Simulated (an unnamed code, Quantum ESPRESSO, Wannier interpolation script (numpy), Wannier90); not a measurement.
# NiPt: Hall conductivities by two programs, part 2 of 2

The same cell of NiPt goes through two programs. Which numbers are robust?

unnamed code, and Quantum ESPRESSO with Wannier90; PBE, plane waves, spinors with spin–orbit coupling; Wannier interpolation.

So far. Step 4 (Berry-phase sums): On the meshes from coarse to fine the spin Hall component z:xy at 300 K reads 1574, 1573 and 1591 (hbar/e) S/cm. The last step changes it by about 1 %, so at the Fermi energy the sum has settled for this model. Step 5 (Self-consistent run, Quantum ESPRESSO): The run ends ferromagnetic, in the typed pattern.

### 7. Overlaps, projections and spin matrices

Level of this step: PBE plane-wave DFT on spinors with spin-orbit coupling, PseudoDojo norm-conserving fully relativistic potentials; Wannier functions (Quantum ESPRESSO).

Overlaps between neighbouring points give spreads and the position operator; the spin matrices serve the spin current.

The input, pw2wan.in:

```
&inputpp
  outdir = './tmp', prefix = 'w', seedname = 'w'
  write_mmn = .true., write_amn = .true., write_spn = .true., spn_formatted = .true.
/
```

On the command line:

```console
> OMP_NUM_THREADS=1 mpirun -n 2 pw2wannier90.x -in pw2wan.in > pw2wannier90.out
```

The log of the run:

```text
[excerpt: banner, timings and solver notes left out]
[banner, memory and clock lines left out]
     Reading nscf_save data
     ./tmp/w.save/
     IMPORTANT: XC functional enforced from input :
     Exchange-correlation= PBE
                           (   1   4   3   4   0   0   0)
     Any further DFT definition will be discarded
     Please, verify this is what you really want
     Reading collected, re-writing distributed wavefunctions
      Spin CASE ( non-collinear )
  Wannier mode is: standalone
  -----------------
  *** Reading nnkp
  -----------------
[...]
0.000000    0.000000    0.000000  1  1  1    1.000000
[... cut ...]
  *** Compute  A projections
  Number of local k points =      216
  AMN calculated
  ---------------
  *** Compute  M
  ---------------
  Number of local k points =      216
  MMN calculated
  ------------------
  *** Compute  Spin
  ------------------
  Number of local k points =      216
  SPIN calculated
  *** Orbital terms are not computed
  *** SHC terms are not computed
  ----------------
  *** Write bands
  ----------------
  *** Plot info is not printed
  *** Parity info is not printed
  ------------
  *** Stop pp
  ------------
     Internal routines:
     Internal routines:
```

### 8. Wannier90

The subspace is chosen for smoothness across the zone with the frozen states kept; with no localisation steps the functions are the projections of the trial orbitals on that subspace.

The input, w.win:

```
num_wann = 36
num_bands = 74
exclude_bands = 1-16
dis_win_max = 67.02
dis_froz_max = 23.77
dis_num_iter = 100
dis_conv_tol = 1e-7
dis_mix_ratio = 0.8
num_iter = 0
conv_tol = 1e-6
conv_window = 4
num_print_cycles = 50
guiding_centres = true
spinors = true
spn_formatted = true
write_u_matrices = true
begin projections
f=0.000000,0.000000,0.000000:s;p;d
f=0.500000,0.500000,0.500000:s;p;d
end projections
begin unit_cell_cart
ang
 1.35359984 0.78150123 4.22964535
 -1.35359984 0.78150123 4.22964535
 0.00000000 -1.56300247 4.22964535
end unit_cell_cart
begin atoms_frac
Ni 0.00000000 0.00000000 0.00000000
Pt 0.50000000 0.50000000 0.50000000
end atoms_frac
mp_grid = 6 6 6
begin kpoints
 0.0000000000 0.0000000000 0.0000000000
 0.0000000000 0.0000000000 0.1666666667
 0.0000000000 0.0000000000 0.3333333333
 ... (the rest of the uniform mesh)
end kpoints
```

On the command line:

```console
> OMP_NUM_THREADS=1 mpirun -n 2 wannier90.x w > wannier90.out
```

The log of the run:

```text
[excerpt: banners, tables of k-points and intermediate centres left out]
                                    SYSTEM
                                    ------
                              Lattice Vectors (Ang)
                    a_1     1.353600   0.781501   4.229645
                    a_2    -1.353600   0.781501   4.229645
                    a_3     0.000000  -1.563002   4.229645
                   Unit Cell Volume:      26.84573  (Ang^3)
                        Reciprocal-Space Vectors (Ang^-1)
                    b_1     2.320917   1.339982   0.495170
[...]
 All done: wannier90 exiting
```

Numbers from this step:

```
gauge-invariant spread : 23.25 Å²
diagonal spread        : 6.66e-4 Å²
off-diagonal spread    : 18.51 Å²
total spread           : 41.76 Å²
```

Interpolated by postw90 (geninterp) along a path through the zone, the model misses the run's bands near the Fermi energy by 5.6 meV r.m.s. (76 meV at most).

### 9. Berry-phase sums

The same sums are made on Wannier90's model.

A script takes Wannier90's subspace and gauge as they are, with no iterations of its own, and reads the exact spin matrices. Pairs of states closer than 0.02 eV are damped in the spin and orbital sums (the key broadening serves the optics alone). Meshes are rounded to multiples of the Wannier mesh, and the results are averaged over the point group, which imposes its zeros and equalities. Vectors are given as (σ_yz, σ_zx, σ_xy). The axis is that of the majority spin, which the programs print as a positive magnetization (up less down electrons); the magnetic moment of electrons points against their spin, so papers that count along it give the other sign.

The input, berry.in:

```
seed = w
model = wannier90
reduce_mesh = true
fermi_energy = 20.76791
temperature = 300
threads = 2
electrons = 20
moments = 0.000 -0.000 0.800  -0.000 -0.000 0.214
meshes = 18 18 18  36 36 36  54 54 54
outer_window = 10.76 67.02
frozen_window = 10.76 23.77
broadening = 0.2
plane = -0.5 -0.5 -0.0  1 0 0  0 1 0
plane_points = 61
node_window = 0.2
node_mesh = 14
```

On the command line:

```console
> python berry.py berry.in
```

The log of the run:

```text
Wannier interpolation of Berry-phase quantities

 bands 74, functions 36, k-points 216 (6 6 6), neighbours 8
 states in the outer window: 68 to 73; frozen: 20 to 24
 subspace: Omega_I = 23.2457 A^2 [...]; least singular value of the projections 1.27e-01; [...]; share on the trial orbitals 0.9822
 total spread 41.7593 A^2
   n      centre (A)                     spread (A^2)
   1    0.0000    0.0000    0.0000     1.5429
   2    0.0000    0.0000    0.0000     1.5560
   3    0.0000    0.0000    0.0000     1.5776
   4    0.0000    0.0000    0.0000     1.5952
   5    0.0000    0.0000    0.0000     1.5494
   6    0.0000    0.0000    0.0000     1.5687
[...]
sums are averaged over 12 operations of the point group (6 with time reversal)
 Fermi level of the model for 20 electrons at 300 K: 20.7714 eV (+3 meV from the typed one)
 model ready after 10 s

 anomalous Hall conductivity at the Fermi level (S/cm)
   mesh            T = 0: yz          zx          xy    |  T: yz          zx          xy       seconds   points summed
   18   18   18          0.0         0.0       292.4  |         0.0         0.0       398.0       8.1      5832
   36   36   36          0.0         0.0       -21.1  |         0.0         0.0       243.5      10.4      6912
   54   54   54          0.0         0.0       -37.6  |         0.0         0.0       168.2      27.6     18360
 mesh 18 18 18: spin Hall z:xy x:yz y:zx    1553.4    2264.3     850.0; orbital    1112.0     699.7    2126.7; Nernst   0.000   0.000  -4.646
 mesh 36 36 36: spin Hall z:xy x:yz y:zx    1565.2    2077.6     648.3; orbital    1103.6     615.8    2208.7; Nernst   0.000   0.000  -2.438
 mesh 54 54 54: spin Hall z:xy x:yz y:zx    1559.3    2220.6     744.9; orbital    1070.5     706.5    2222.3; Nernst   0.000   0.000  -3.746
 largest part removed by the averaging on the shifted mesh 18 18 18 (noise of model and mesh): ahc 216, shc 101, ohc 148

 at the Fermi level, T = 300 K: states below 19.999, density of states 3.158 /eV a cell
 anomalous Nernst conductivity yz zx xy (A/(m K)):     0.000     0.000    -3.746
 plasma energies xx yy zz (eV):    6.183    6.183    4.999
 spin moment of the model (muB):    0.000    0.000    0.982
 orbital moment about the atoms (muB):   0.0000   0.0000   0.1064
 spin Hall conductivity ((hbar/e) S/cm); rows current, columns field
   x      -271.1        0.0        0.0
             0.0      271.1     2220.6
             0.0     -744.9        0.0
   y         0.0      271.1    -2220.6
           271.1        0.0        0.0
           744.9        0.0        0.0
   z         0.0     1559.3        0.0
         -1559.3        0.0        0.0
             0.0        0.0        0.0
 orbital (atom-centred) Hall conductivity ((hbar/e) S/cm); rows current, columns field
   x      -880.4        0.0        0.0
             0.0      880.4      706.5
             0.0    -2222.3        0.0
   y         0.0      880.4     -706.5
           880.4        0.0        0.0
          2222.3        0.0        0.0
   z         0.0     1070.5        0.0
         -1070.5        0.0        0.0
             0.0        0.0        0.0
[...]
curvature map on 61 x 61 points: largest |Omega| x y z (A^2)       96.7      317.6      216.2

 touching points of neighbouring bands within 0.2 eV: 40 found (20 s; the search isn't exhaustive)
    k (fractional)              lower band  E-EF (eV)  Chern number
   0.0101   0.0101   0.0101       20      -0.168 line or unresolved
   0.1913  -0.3765   0.1913       18      -0.057 line or unresolved
  -0.3765   0.1913   0.1913       18      -0.057 line or unresolved
   0.1913   0.1913  -0.3765       18      -0.057 line or unresolved
   0.3765  -0.1913  -0.1913       18      -0.057 line or unresolved
  -0.1913   0.3765  -0.1913       18      -0.057 line or unresolved
  -0.1913  -0.1913   0.3765       18      -0.057 line or unresolved
   0.0288   0.0288   0.0288       21      -0.172       +1
   0.0267   0.0267  -0.3280       21      -0.028       +1
   0.0267  -0.3280   0.0267       21      -0.028       +1
  -0.3280   0.0267   0.0267       21      -0.028       +1
  -0.1707   0.3866   0.3894       17      -0.060 line or unresolved
   0.3866   0.3894  -0.1707       17      -0.060 line or unresolved
   0.3866  -0.1707   0.3894       17      -0.060 line or unresolved
  -0.3186   0.0483  -0.1010       21       0.088 line or unresolved
   0.0483  -0.3186  -0.1010       21       0.088 line or unresolved
   0.0483  -0.1010  -0.3186       21       0.088 line or unresolved
  -0.1010   0.0483  -0.3186       21       0.088 line or unresolved
  -0.1010  -0.3186   0.0483       21       0.088 line or unresolved
  -0.3186  -0.1010   0.0483       21       0.088 line or unresolved
  -0.0483   0.3186   0.1010       21       0.088 line or unresolved
   0.3186  -0.0483   0.1010       21       0.088 line or unresolved
   0.3186   0.1010  -0.0483       21       0.088 line or unresolved
   0.1010   0.3186  -0.0483       21       0.088 line or unresolved
   0.1010  -0.0483   0.3186       21       0.088 line or unresolved
  -0.0483   0.1010   0.3186       21       0.088 line or unresolved
   0.1107  -0.3991  -0.4088       17       0.033       +1
  -0.3991   0.1107  -0.4088       17       0.033       +1
  -0.3991  -0.4088   0.1107       17       0.033       +1
  -0.0034  -0.0034   0.4047       19      -0.020 line or unresolved
  -0.0034   0.4047  -0.0034       19      -0.020 line or unresolved
   0.4047  -0.0034  -0.0034       19      -0.020 line or unresolved
  -0.4476  -0.3723  -0.0342       20       0.110       +1
  -0.3723  -0.0342  -0.4476       20       0.110       +1
  -0.0342  -0.3723  -0.4476       20       0.110       +1
   0.4470   0.4470  -0.3458       22      -0.126       -1
  -0.3458   0.4470   0.4470       22      -0.126       -1
   0.4470  -0.3458   0.4470       22      -0.126       -1
   0.3629   0.3922  -0.1055       16      -0.196       -1
   0.3922  -0.1055   0.3629       16      -0.196       -1

 done after 86 s
```

Run time: 86 s. Hardware: 2 threads; peak memory 0.74 GiB; 2.3 min of CPU time.

The model follows the run's bands within 1.5 eV of the Fermi energy to 5.6 meV r.m.s. and 76 meV at worst, inside the 50 and 400 meV that were set as limits.

On the meshes from coarse to fine the Hall conductivity along the spin axis at 300 K reads 398, 243 and 168 S/cm. The last step changes it by about 45 %, so the sum is not converged.

On the meshes from coarse to fine the spin Hall component z:xy at 300 K reads 1553, 1565 and 1559 (hbar/e) S/cm. The last step changes it by under 1 %, so at the Fermi energy the sum has settled for this model.

### 10. Side by side

Potentials: norm-conserving in the unnamed code, norm-conserving in Quantum ESPRESSO (the same PseudoDojo files). Cutoffs 1070 and 1129.3 eV, self-consistent meshes 9×9×9 and 9×9×9, smearing 0.05 and 0.136 eV.

| quantity | unnamed code | Quantum ESPRESSO |
| --- | --- | --- |
| Hall conductivity along the spin axis (S/cm) | 196 | 168 |
| spin Hall conductivity ((hbar/e) S/cm) | 1591 | 1559 |
| miss along the path near the Fermi energy, r.m.s. (eV) | 0.003152 | 0.0056 |

The runs together. The anomalous Hall conductivity by shift of the Fermi energy, zero at the neutral filling:

| shift of the Fermi energy (eV) | unnamed code (S/cm) | Quantum ESPRESSO (S/cm) |
| --- | --- | --- |
| -1.50 | -879 | -876 |
| -1.25 | -152 | -166 |
| -1.00 | -617 | -626 |
| -0.75 | -2359 | -2289 |
| -0.50 | -1061 | -1077 |
| -0.25 | -462 | -502 |
| 0.00 | 196 | 168 |
| 0.25 | 257 | 172 |
| 0.50 | 740 | 762 |
| 0.75 | 468 | 484 |
| 1.00 | 207 | 210 |
| 1.25 | 151 | 159 |
| 1.50 | 88.1 | 90.1 |

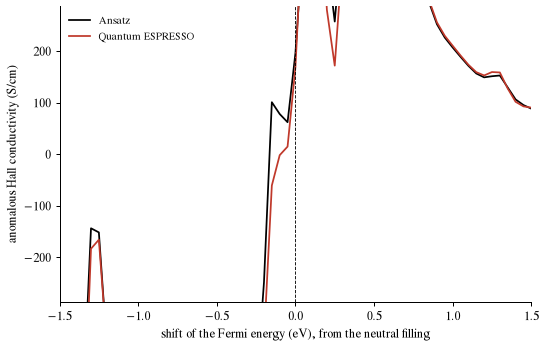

Anomalous Hall conductivity against shift of the Fermi energy. Below 1 eV the curve runs off the scale.

### 11. Results

| Quantity | Value |
| --- | --- |
| Hall conductivity along the spin axis, the unnamed code | 196 S/cm |
| Hall conductivity along the spin axis, Quantum ESPRESSO | 168 S/cm |
| spin Hall conductivity, the unnamed code | 1591 (hbar/e) S/cm |
| spin Hall conductivity, Quantum ESPRESSO | 1559 (hbar/e) S/cm |

What this shows: The Hall conductivities, 196 and 168, differ by 14 % of the larger, which lies inside the last mesh step of the sums (78), so no difference between the programs is shown. The spin Hall conductivities, 1591 and 1559, differ by 2.0 % of the larger. In doubt for the unnamed code: the Hall value (not converged in the mesh; on the coarsest mesh the averaging over the point group removed a part that isn't small against it). A shift of the Fermi energy by ±0.1 eV moves the largest component of the unnamed-code model between 61.8 and 570 S/cm, so doping, disorder or another functional can change it much. In doubt for Quantum ESPRESSO: the Hall value (not converged in the mesh; on the coarsest mesh the averaging over the point group removed a part that isn't small against it). Over the scan the two curves (xy) lie furthest apart at a shift of -0.15 eV (101 against -60.9), which is 6.4 % of the larger curve's peak. Both models are summed by one script on like meshes, so this tests the states and the Wannier functions, not the sum. The spin operators differ too: projected for the unnamed code, exact for Quantum ESPRESSO. postw90, at 0 K, on coarse meshes and at the typed Fermi energy, gives a Hall vector of (0, 0, -160) S/cm on 14×14×14; sums at 0 K on such meshes scatter widely, and this one lies far from the dense value. The self-consistent runs give net moments of 0.95 and 0.96 μB a cell. In the results only the spin Hall component with the spin along the moments is given; where spin–orbit splittings are small, it also hangs on the damping of close pairs (0.02 eV here). Only the intrinsic part is computed; wherever there are carriers, scattering adds side-jump and skew parts of either sign. The typed magnetic state was kept; it was not shown to be the lowest, and a real sample may order otherwise. The cell comes from a database of computed structures and need not be a phase that has been made.

[Logs and program files are shortened in this print: banners, set-up blocks, solver, clock and traceback lines can be left out without a mark of their own.]

[Logs are printed without paths, hosts, clocks, repeated set-up lines and the standing remarks that a program may print on its own settings, such as how far it seeks lower states.]

[Hosts, paths, dates, database ids (printed as entryN), source tags and the programs' standing remarks are cut or masked in the printed files.]

[Where a cell is said to come from a database of computed structures, the database is the Materials Project.]

[Lattice constants of own cells that a recipe calls measured were typed without a cited source.]

[This study's Quantum ESPRESSO runs used version 7.5.]
